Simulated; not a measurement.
# Li₂O₂ seen along its three axes

Li₂O₂ in the hexagonal space group P6₃/mmc, a = 3.060 Å and c = 7.412 Å. This is the relaxed structure, by LDA.

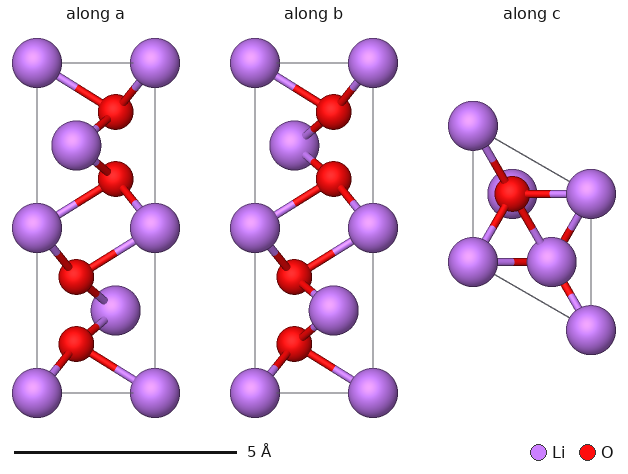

Down c the outline of the cell is a rhombus with angles of 60° and 120°, 3.06 Å on a side. The other two views show the cell's height c = 7.41 Å.

Atoms that lie behind one another merge in such a view: the 18 balls drawn show at 12 places down a, 12 places down b and 6 places down c.

The run says nothing on whether this crystal structure is the stable one.

The run (cell relaxation, LDA, LiO, 8 atoms, k-mesh 10×10×4, cutoff 420 eV) took 21 s on 1 thread of AMD EPYC 7R43 (Zen 3), shared host.
